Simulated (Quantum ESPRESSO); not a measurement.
# The crystal structure of YI₃

YI₃, trigonal, space group R3̄ (No. 148), with a = 7.473 Å and c = 21.010 Å. Cell and atoms were relaxed with PBEsol in Quantum ESPRESSO.

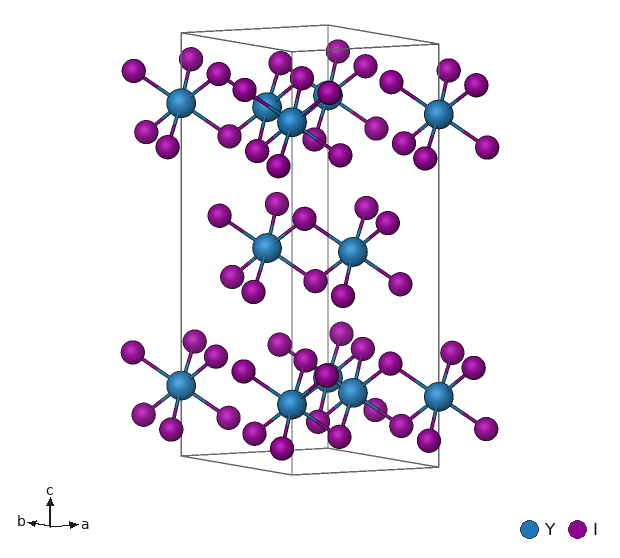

The frame is the conventional cell. Atoms beyond the cell are drawn where they complete the neighbours of those inside.

## Questions

1. How many I atoms surround each Y, and how are they arranged?
2. And seen from I: to which atoms is it bound?
3. Which formula do these two numbers give?

## Answers

1. Six I, at the corners of an octahedron, 3.00 Å away.
2. To two Y.
3. Each Y has 6 bonds to I and each I has 2 to Y, so there are 6/2 = 3 I for each Y: YI₃.

Measured cost: 6.6 min on 8 MPI ranks of Arm Neoverse V2, shared host (Quantum ESPRESSO's pw.x, cell relaxation, PBEsol, YI3, 8 atoms, k-mesh 3×3×3, cutoff 979.6 eV).

[This study's Quantum ESPRESSO runs used version 7.5.]
